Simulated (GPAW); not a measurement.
# Bands by layer and vacuum level of the (100) face of fcc Al (7-atom slab), part 2 of 2

Wanted: the bands by layer, the work function or ionisation potential, and valence spectra of the (100) face of fcc Al (7-atom slab).

What experiments report for this system:
- Work function, clean Al(100): 4.41 eV (quoted literature experimental value). Quoted in “Microstructure, Corrosion and Mechanical Properties of TiC Particles/Al-5Mg Composite Fillers for Tungsten Arc Welding of 5083 Aluminum Alloy”, 2019, pmc:6766326.
- Band energy, surface-state band bottom at Gamma-bar, energy below Fermi level: 2.76 eV (angle-resolved UPS (He I); sputtered and annealed clean single-crystal surface; Band bottom from a parabolic fit to the photoemission dispersion; Table II credits the experimental values to ref. 10). Quoted in “Theoretical analysis of the electronic structure of the stable and metastable c(2x2) phases of Na on Al(001): Comparison with angle-resolved ultra-violet photoemission spectra”, 1998, arxiv:cond-mat/9808012.

GPAW 26.7.0; DFT, PBEsol, PAW datasets of GPAW, plane waves, scalar-relativistic.

So far, work function, upper face (eV): step 2 (relaxation) 4.29.

## Step 3: Layer-resolved bands, DOS and potential

This is the main run. States are solved along the surface zone's path and weighed by where they lie along the normal, since photoemission sees the top layers.

run.py

```python
import json
import numpy as np
from ase import Atoms
from ase.parallel import paropen
from gpaw import GPAW, PW, FermiDirac, Mixer, MixerDif, setup_paths

setup_paths.insert(0, '.')
atoms = Atoms(['Al', 'Al', 'Al', 'Al', 'Al', 'Al', 'Al'],
              cell=[[2.863782, 0.0, 0.0], [0.0, 2.863782, 0.0], [0.0, 0.0, 26.15]],
              scaled_positions=[[-0.0, 0.0, 0.733249], [0.5, 0.5, 0.655222], [0.0, 0.0, 0.577438], [0.5, 0.5, 0.5], [0.0, 0.0, 0.422562], [0.5, 0.5, 0.344778], [0.0, 0.0, 0.266751]],
              pbc=(True, True, True))
params = dict(mode=PW(420),
              xc='PBEsol',
              kpts={'size': (14, 14, 1), 'gamma': True},
              occupations=FermiDirac(0.05),
              nbands=-8,
              maxiter=200,
              txt='gs.txt',
              mixer=Mixer(0.05, 8, 80))
atoms.calc = calc = GPAW(**params)
atoms.get_potential_energy()
ef = calc.get_fermi_level()
nk, ns = len(calc.get_ibz_k_points()), calc.get_number_of_spins()
out = dict(free=atoms.get_potential_energy(force_consistent=True), ef=ef, nel=calc.get_number_of_electrons(), cell=atoms.cell[:], frac=atoms.get_scaled_positions(wrap=False),
           eig=[[calc.get_eigenvalues(k, s) for k in range(nk)] for s in range(ns)], forces=atoms.get_forces(apply_constraint=False))
out['v'] = calc.get_electrostatic_potential().mean(axis=(0, 1))
out['site_potential'] = calc.get_atomic_electrostatic_potentials()
dos = calc.dos(shift_fermi_level=False)
e = ef + np.arange(-30, 12, 0.05)
out['e'], out['dos'] = e - ef, dos.raw_dos(e, width=0.15)
kpts = [[0.5, 0.5, 0.0], [0.475, 0.475, 0.0], [0.45, 0.45, 0.0], [0.425, 0.425, 0.0], ..., [0.5, 0.464286, 0.0]]  # list cut here
bands = calc.fixed_density(kpts=kpts, symmetry='off', txt='bands.txt', convergence={'bands': -2})
out['band_e'] = [[bands.get_eigenvalues(k, s) for k in range(len(kpts))] for s in range(ns)]
bands.write('bands.gpw', mode='all')
with paropen('out.json', 'w') as f:
    json.dump(out, f, default=lambda a: a.tolist())
```

Command:

```bash
$ gpaw-setup -f PBEsol Al > setup.log
$ OMP_NUM_THREADS=1 mpirun -n 2 gpaw python run.py > run.log
```

Numbers of over 12 decimals in the logs are rounded to 6 here.

Log:

```text
__  _  _
 | _ |_)|_||  |
 |__||  | ||/\| - 26.7.0

units:  Angstrom and eV
cores:  2
OpenMP: True

Versions:

Paths:
        _gpaw.cpython-312-x86_64-linux-gnu.so

Git-hashes:

OMP_NUM_THREADS: 1

Environment variables:
  GPAW_CPUPY:          False
  GPAW_DEBUG:          False
  GPAW_MPI_BACKEND:    cgpaw
  GPAW_MPI_OPTIONS:    None
  GPAW_NO_C_EXTENSION: False
  GPAW_NO_GPU_MPI:     False
  GPAW_TRACE:          False
  GPAW_USE_GPUS:       False

Input parameters:
  mode=PW(ecut=420.0),
  kpts=MonkhorstPack(size=(14, 14, 1), gamma=True),
  maxiter=200,
  mixer=Pulay(name='pulay', nmaxold=8, beta=0.05, weight=80, sigma=0.015, g_ss=None),
  nbands=-8,
  occupations=Occupations(name='fermi-dirac', width=0.05, fixmagmom=False),
  xc=XC(name='PBEsol')

Diagonalizing LCAO Hamiltonian
Converting LCAO to pw mode
   .------.
  /|      |
 * |      |
 | |      |
 | |      |
 | |      |
 | |      |
 | |      |
 | |      |
 | |      |
 | |      |
 Al|      |
 | | Al   |
 | |      |
 | |      |
 | |      |
 Al|      |
 | | Al   |
 | |      |
 | |      |
 Al|      |
 | |      |
 | | Al   |
 | |      |
 | |      |
 Al|      |
 | |      |
 | |      |
 | |      |
 | |      |
 | |      |
 | |      |
 | .------.
 |/      /
 *------*

Atoms  # Å, Bohr magnetons
|   | symbol |        x |        y |         z |    initial magnetic moments |
|---|--------|----------|----------|-----------|-----------------------------|
| 0 |     Al | 0.000000 | 0.000000 | 19.174461 | ( 0.0000,  0.0000,  0.0000) |
| 1 |     Al | 1.431891 | 1.431891 | 17.134055 | ( 0.0000,  0.0000,  0.0000) |
| 2 |     Al | 0.000000 | 0.000000 | 15.100004 | ( 0.0000,  0.0000,  0.0000) |
| 3 |     Al | 1.431891 | 1.431891 | 13.075000 | ( 0.0000,  0.0000,  0.0000) |
| 4 |     Al | 0.000000 | 0.000000 | 11.049996 | ( 0.0000,  0.0000,  0.0000) |
| 5 |     Al | 1.431891 | 1.431891 |  9.015945 | ( 0.0000,  0.0000,  0.0000) |
| 6 |     Al | 0.000000 | 0.000000 |  6.975539 | ( 0.0000,  0.0000,  0.0000) |

Unit cell  # Å
| periodic |        x |        y |         z |   lengths |    angles |
|----------|----------|----------|-----------|-----------|-----------|
|      yes | 2.863782 | 0.000000 |  0.000000 |  2.863782 | 90.000000 |
|      yes | 0.000000 | 2.863782 |  0.000000 |  2.863782 | 90.000000 |
|      yes | 0.000000 | 0.000000 | 26.150000 | 26.150000 | 90.000000 |

Number of symmetries: 16
Symmetry operations  # r_c * U_cc + t_c -> r_c
|    | kind |            matrix            |
|----|------|------------------------------|
|  0 |  E   |  1, 0, 0,  0, 1, 0,  0, 0, 1 |
|  1 |  σ   |  1, 0, 0,  0, 1, 0,  0, 0,-1 |
|  2 |  σ   |  1, 0, 0,  0,-1, 0,  0, 0, 1 |
|  3 |  C2  |  1, 0, 0,  0,-1, 0,  0, 0,-1 |
|  4 |  σ   |  0, 1, 0,  1, 0, 0,  0, 0, 1 |
|  5 |  C2  |  0, 1, 0,  1, 0, 0,  0, 0,-1 |
|  6 |  C4  |  0, 1, 0, -1, 0, 0,  0, 0, 1 |
|  7 |  S4  |  0, 1, 0, -1, 0, 0,  0, 0,-1 |
|  8 |  C4  |  0,-1, 0,  1, 0, 0,  0, 0, 1 |
|  9 |  S4  |  0,-1, 0,  1, 0, 0,  0, 0,-1 |
| 10 |  σ   |  0,-1, 0, -1, 0, 0,  0, 0, 1 |
| 11 |  C2  |  0,-1, 0, -1, 0, 0,  0, 0,-1 |
| 12 |  σ   | -1, 0, 0,  0, 1, 0,  0, 0, 1 |
| 13 |  C2  | -1, 0, 0,  0, 1, 0,  0, 0,-1 |
| 14 |  C2  | -1, 0, 0,  0,-1, 0,  0, 0, 1 |
| 15 |  i   | -1, 0, 0,  0,-1, 0,  0, 0,-1 |

BZ-sampling:
  Number of BZ points: 196
  Number of IBZ points: 36

  Monkhorst-Pack size: [14, 14, 1]
  Monkhorst-Pack shift: [0.035714, 0.035714, 0.0]

K-points  # in reciprocal-cell coordinates
|     |                                coordinates |     weight |
|-----|--------------------------------------------|------------|
|   0 | (  0.00000000,   0.00000000,   0.00000000) | 0.00510204 |
|   1 | (  0.07142857,   0.00000000,   0.00000000) | 0.02040816 |
|   2 | (  0.07142857,   0.07142857,   0.00000000) | 0.02040816 |
|   3 | (  0.14285714,   0.00000000,   0.00000000) | 0.02040816 |
|   4 | (  0.14285714,   0.07142857,   0.00000000) | 0.04081633 |
|   5 | (  0.14285714,   0.14285714,   0.00000000) | 0.02040816 |
|   6 | (  0.21428571,   0.00000000,   0.00000000) | 0.02040816 |
|   7 | (  0.21428571,   0.07142857,   0.00000000) | 0.04081633 |
|   8 | (  0.21428571,   0.14285714,   0.00000000) | 0.04081633 |
|   9 | (  0.21428571,   0.21428571,   0.00000000) | 0.02040816 |
| ... |                                            |            |
|  35 | (  0.50000000,   0.50000000,   0.00000000) | 0.00510204 |

Plane wave coefficients: 4228
Cutoff: 420.0 eV

Spin-components: 1 (collinear spins)
Bands:           18
Projectors:      35
Spin-degeneracy: 2
Datatype:        complex128

  Storage: CPU
  Wave functions: 43_410_816 bytes (21_705_408 per core)
  Projectors: 50_645_952 bytes (25_322_976 per core)

Parallelization:
  kpt:    2
  domain: 1
  band:   1

Density:
  Valence electrons: 21.0
  Components: 1
  Grid points: [ 14  14 125]
  Charge: 0.0  # |e|

Potential:
  Grid points: [ 14  14 125]

species:
  Al:
    name:    Aluminium
    Z:       13.0
    valence: 3
    core:    10
    charge:  0.0  # [|e|]
    compensation charges:
      type: gauss
      rc: 0.34  # [Å]
      lmax: 2
    cutoffs:
      filter: 1.91  # [Å]
      core: 2.36  # [Å]
    projectors
    | kind |    occ | energy [eV] | rcut [Å] |
    |------|--------|-------------|----------|
    |   3s |  2.000 |      -7.715 |    1.085 |
    |   3p |  1.000 |      -2.689 |    1.085 |
    |    s |        |      19.497 |    1.085 |
    |    p |        |      24.522 |    1.085 |
    |    d |        |       0.000 |    1.085 |

    Using partial waves for Al as LCAO basis

Reference energy: -46130.894088  # eV

eigensolver:
  PPCG
  Converge bands: occupied
  niter=2

density mixing:
  Pulay-Mixer
  Linear mixing parameters: 0.05
  Old densities: 8
  Fourier metric: weight=80, sigma=0.015

occupation numbers:
  Fermi-Dirac:
    width: 0.0500  # eV

poisson solver:
  ecut: 3360.0  # eV

xc functional:
  name: PBEsol with 2 nearest neighbor stencil

Initialization done in: 2.018 s

convergence criteria:
- Maximum [total energy] change in last 3 cyles: 0.0005 eV / valence electron
- Maximum integral of absolute [dens]ity change: 0.0001 electrons / valence electron
- Maximum integral of absolute [eigenst]ate change: 4e-08 eV^2 / valence electron
maximum number of iterations: 200

SCF iterations
|iter     |     time |      energy | eigst |  dens |
|---------|----------|-------------|-------|-------|
|iter:   1|          |  -27.690746 | -0.17 |       |
|iter:   2|          |  -27.558708 | -1.65 | -0.91 |
|iter:   3|          |  -27.521678 | -2.82 | -0.98 |
|iter:   4|          |  -27.458947 | -2.71 | -1.00 |
|iter:   5|          |  -27.455275 | -2.86 | -1.14 |
|iter:   6|          |  -27.527008 | -2.27 | -1.27 |
|iter:   7|          |  -27.437308 | -2.81 | -1.51 |
|iter:   8|          |  -27.434079 | -3.81 | -2.13 |
|iter:   9|          |  -27.433861c| -4.49 | -2.37 |
|iter:  10|          |  -27.433781c| -5.21 | -2.69 |
|iter:  11|          |  -27.433790c| -5.74 | -2.97 |
|iter:  12|          |  -27.433800c| -6.04 | -3.13 |
|iter:  13|          |  -27.433802c| -7.01 | -3.70 |
|iter:  14|          |  -27.433804c| -7.11 | -3.76 |
|iter:  15|          |  -27.433806c| -7.60c| -4.24c|

Converged in 15 steps
SCF loop duration: 26.197 s (1.746 s/step)
Energy contributions relative to reference atoms: (reference = -46130.894088)

Energy contributions:
  Kinetic:          21.557152
  Coulomb:         -10.681522
  Zero:             -0.037890
  External:          0.000000
  Xc:              -38.256627
  Entropy:          -0.029835
  Spinorbit:         0.000000
  ----------------------------
  Free energy:     -27.448723
  Extrapolated:    -27.433806

dipole moment: (-19.716747, -19.716747, -0.000045)  # |e|*Ang

Fermi level: 1.899
Eigenvalues  # (at kpt = [0.000, 0.000, 0.000])
| band index |      eig [eV] | occ [0-2] |
|------------|---------------|-----------|
|          0 |        -9.006 |     2.000 |
|          1 |        -8.504 |     2.000 |
|          2 |        -7.690 |     2.000 |
|          3 |        -6.587 |     2.000 |
|          4 |        -5.213 |     2.000 |
|          5 |        -3.584 |     2.000 |
|          6 |        -1.658 |     2.000 |
|          7 |        -0.375 |     2.000 |
|          8 |         2.172 |     0.009 |
|          9 |         4.093 |     0.000 |
|         10 |         5.454 |     0.000 |
|         11 |         6.468 |     0.000 |
|         12 |         6.595 |     0.000 |
|         13 |         7.625 |     0.000 |
|         14 |         7.625 |     0.000 |
|         15 |         8.061 |     0.000 |
|        ... |               |           |
|         17 |         8.521 |     0.000 |

No gap
No difference between direct/indirect transitions

Forces  # eV/Ang
|        x |        y |        z |
|----------|----------|----------|
|  0.00000 |  0.00000 | -0.06785 |  # Al   0
| -0.00000 | -0.00000 | -0.01817 |  # Al   1
| -0.00000 |  0.00000 | -0.07403 |  # Al   2
| -0.00000 | -0.00000 |  0.00000 |  # Al   3
| -0.00000 |  0.00000 |  0.07403 |  # Al   4
| -0.00000 | -0.00000 |  0.01817 |  # Al   5
|  0.00000 |  0.00000 |  0.06785 |  # Al   6

Force computation time: 0.308  # s

timing:  # [seconds]
  Total:  54.954  # ━━━━━━━━━━━━━━━━━━━━━━━━━━━━━━━━━━━━━━━━━━━━━━━━━━━━━━━━━
  Init:    1.520  # ━╸
  SCF:    26.197  # ━━━━━━━━━━━━━━━━━━━━━━━━━━━
  Forces:  0.308  # ╸

Max RSS: 306.125  # MiB
```

Elapsed: 57 s, on 2 MPI ranks of Intel Xeon at 2.80GHz (Skylake/Cascade Lake), shared host; 1.8 min of CPU time.

This step gave:

* free energy: -27.45 eV
* Fermi energy: 1.899 eV
* work function, upper face: 4.307 eV
* work function, lower face: 4.307 eV
* DOS at the Fermi level: 3.638 states/eV/cell

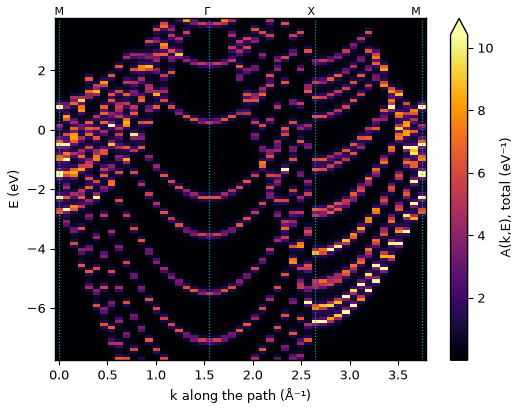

A(k,E), total over k along the path and E. Zero: Fermi level.

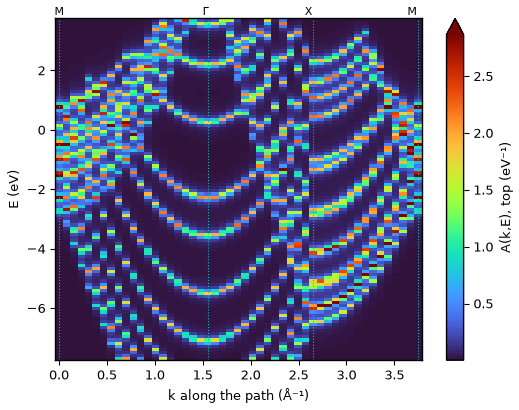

A(k,E), top over k along the path and E. Zero: Fermi level.

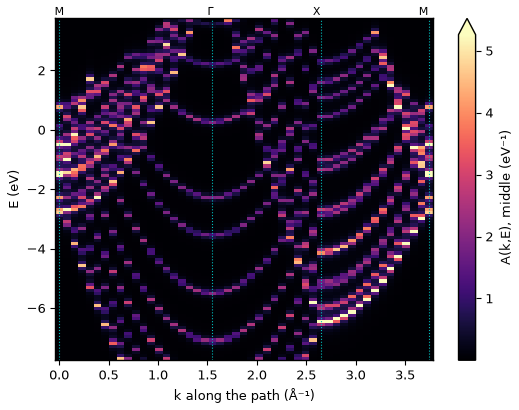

A(k,E), middle over k along the path and E. Zero: Fermi level.

Peaks of A(k,E) at the labelled points: for each region the eleven nearest the zero at most, each over 6 % of that point's highest, and the highest may be left out; weight and spread sum the levels within three half widths or 0.3 eV, so near peaks share levels. Peaks of the spectral function, the first 40 of 82 rows:

```tsv
point	weight on	E (eV)	A (1/eV)	weight near the peak	rms spread of levels (eV)
M	total	-2.74	12.81	2	0
M	total	-2.28	12.69	2	0
M	total	-1.52	15.99	4	0.047
M	total	-1.44	15.08	4	0.047
M	total	-1	7.736	2	0.063
M	total	-0.88	7.745	2	0.063
M	total	-0.5	13.46	3	0.07
M	total	-0.34	7.766	3	0.07
M	total	0.1	6.575	1	0
M	total	0.78	11.92	2	0.013
M	top	-2.74	1.816	0.278	0
M	top	-2.28	4.221	0.672	0
M	top	-1.52	4.767	0.949	0.042
M	top	-1	2.696	0.65	0.062
M	top	-0.88	2.255	0.65	0.062
M	top	-0.5	3.633	0.832	0.071
M	top	-0.34	2.268	0.832	0.071
M	top	0.1	2.406	0.37	0
M	top	0.78	3.722	0.624	0.013
M	middle	-2.74	9.181	1.444	0
M	middle	-2.28	4.244	0.657	0
M	middle	-1.44	9.341	2.102	0.045
M	middle	-1	2.344	0.701	0.061
M	middle	-0.88	3.235	0.701	0.061
M	middle	-0.5	6.193	1.337	0.068
M	middle	-0.34	3.229	1.337	0.068
M	middle	0.1	1.764	0.261	0
M	middle	0.78	4.478	0.753	0.013
Γ	total	-7.12	6.232	1	0
Γ	total	-5.48	6.358	1	0
Γ	total	-3.56	6.362	1	0
Γ	total	-2.28	6.288	1	0
Γ	total	0.28	6.239	1	0
Γ	total	2.2	6.285	1	0
Γ	total	3.56	6.321	1	0
Γ	top	-7.12	1.888	0.303	0
Γ	top	-5.48	2	0.314	0
Γ	top	-3.56	2.215	0.348	0
Γ	top	-2.28	2.155	0.343	0
Γ	top	0.28	1.948	0.312	0
```

The planar mean, electrostatic potential oscillates, so the rows of the table below give means over windows of 2.09 Å about each position, cut where the curve ends. Its maxima inside the range that stand out by 2 % of the span (Å: eV): 7.9: -1.87, 10.0: -1.89, 12.0: -1.92, 14.1: -1.92, 16.1: -1.89, 18.2: -1.87. Its minima: 7.0: -13.2, 9.0: -13.4, 11.1: -13.4, 13.1: -13.4, 15.1: -13.4, 17.2: -13.4, 19.1: -13.2.

From the Fermi level. The planar mean, electrostatic potential by z; means over each step:

```tsv
z (Å)	planar mean, electrostatic potential (eV)
1.04	4.31
3.13	4.30
5.22	2.85
7.31	-6.76
9.40	-6.95
11.49	-6.98
13.58	-7.01
15.67	-7.03
17.77	-7.01
19.85	-4.18
21.95	4.19
24.03	4.31
```

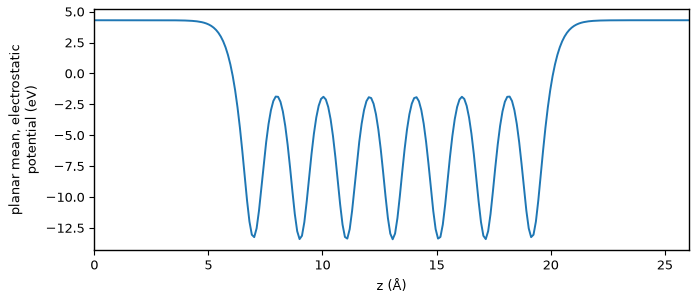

Planar mean, electrostatic potential, plotted against z.

The DOS has structure finer than the step of the table below, so its rows give means over 0.5 eV, whole bins alone (the curve runs from -12.2 to 0.4 eV). Peaks (eV: height): -4.90: 2.79, -3.80: 3.04, -3.10: 2.95, -2.00: 3.30, -1.40: 3.46, -0.70: 3.34, -0.10: 3.95.

DOS against E, zero at the Fermi level; means over each step:

```tsv
E (eV)	DOS (states/eV/cell)
-11.5	5.0e-5
-11.0	0.113
-10.5	0.449
-10.0	0.706
-9.5	0.964
-9.0	0.992
-8.5	1.23
-8.0	1.49
-7.5	1.41
-7.0	1.72
-6.5	1.72
-6.0	1.90
-5.5	1.77
-5.0	2.47
-4.5	2.00
-4.0	2.34
-3.5	2.30
-3.0	2.70
-2.5	2.69
-2.0	2.92
-1.5	2.90
-1.0	2.96
-0.5	2.43
0.0	3.34
```

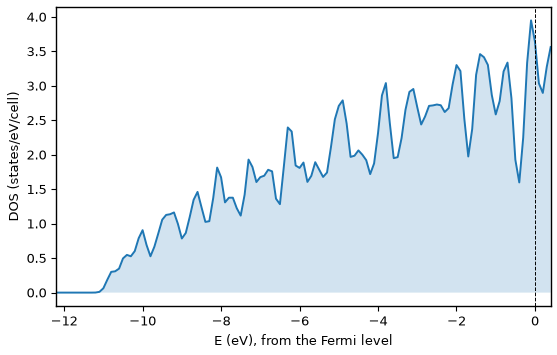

DOS, plotted against E.

Electrostatic potential energy averaged over the atom's compensation charge by atom:

```tsv
atom	electrostatic potential energy averaged over the atom's compensation charge (eV)
Al1	-63.3
Al2	-63.2
Al3	-63.2
Al4	-63.2
Al5	-63.2
Al6	-63.2
Al7	-63.3
```

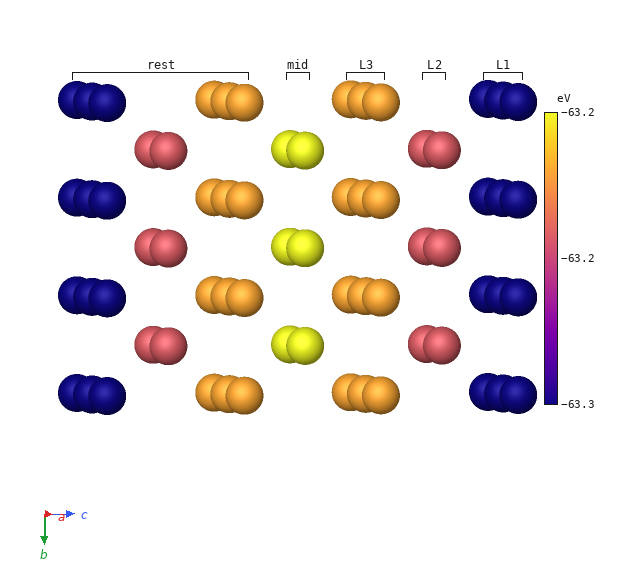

Atoms coloured by electrostatic potential energy averaged over the atom's compensation charge. 2×3×1 cells are drawn. Some periodic images of atoms are drawn too.

States with weight above 0.08 nearest the zero at M of the zone, within the window kept, -7.9 to 4.0 eV (levels that the program groups as degenerate share a row):

```tsv
E (eV)	weight, total	weight, top	weight, middle
-1.52	2.00	0.67	0.66
-1.44	1.00	0.16	0.69
-1.41	1.00	0.12	0.75
-1.00	1.00	0.37	0.27
-0.88	1.00	0.28	0.43
-0.49	2.00	0.54	0.93
-0.34	1.00	0.30	0.41
0.11	1.00	0.37	0.26
0.77	1.00	0.32	0.36
0.80	1.00	0.30	0.39
```

States with weight above 0.08 nearest the zero at Γ of the zone, within the window kept, -7.9 to 4.0 eV (levels that the program groups as degenerate share a row):

```tsv
E (eV)	weight, total	weight, top	weight, middle
-7.11	1.00	0.30	0.39
-5.48	1.00	0.32	0.37
-3.56	1.00	0.35	0.30
-2.27	1.00	0.34	0.31
0.27	1.00	0.31	0.37
2.19	1.00	0.36	0.26
3.56	1.00	0.30	0.12
```

States with weight above 0.08 nearest the zero at X of the zone, within the window kept, -7.9 to 4.0 eV (levels that the program groups as degenerate share a row):

```tsv
E (eV)	weight, total	weight, top	weight, middle
-4.13	1.00	0.28	0.44
-4.09	1.00	0.27	0.47
-2.86	1.00	0.32	0.36
-2.68	1.00	0.29	0.43
-1.33	1.00	0.31	0.37
-1.02	1.00	0.30	0.39
0.45	1.00	0.35	0.29
1.08	1.00	0.35	0.30
1.63	1.00	0.34	0.33
2.30	1.00	0.35	0.30
```

The largest force component on a free atom is 0.068 eV/Å, so the geometry isn't quite at rest for these settings.

## Step 4: Outcome

```
work function : 4.31 eV
```

The Fermi level of the (100) face of fcc Al (7-atom slab) lies 4.31 eV below the vacuum. No level with weight over 0.3 between −3.0 and 3.0 eV at the labelled points has over 36 % of its weight in the top region and under 6 % in the middle, the test used here for a surface state; levels near these limits can still be surface states of a thicker slab. Against experiment, the work function is 4.31 eV here and 4.41 eV measured (quoted in “Microstructure, Corrosion and Mechanical Properties of TiC Particles/Al-5Mg Composite Fillers for Tungsten Arc Welding of 5083 Aluminum Alloy”, 2019, pmc:6766326), 0.10 eV lower in the calculation. Small or evenly spaced maxima in the DOS and spectra can be ripples of the k-mesh or the slab's few quantum-well levels. The slab's own atoms span 12.2 Å, so bulk bands appear as a few quantum-well levels, and states of the two faces can mix.

[Logs are printed without paths, hosts, clocks, repeated set-up lines and the standing remarks that a program may print on its own settings, such as how far it seeks lower states.]

[Hosts, paths, dates, database ids (printed as entryN), source tags and the programs' standing remarks are cut or masked in the printed files.]

[Maps of the electrostatic potential energy from the unnamed code leave out the sawtooth potential of an applied field or a dipole correction, so their vacuum need not be flat; work functions include it.]
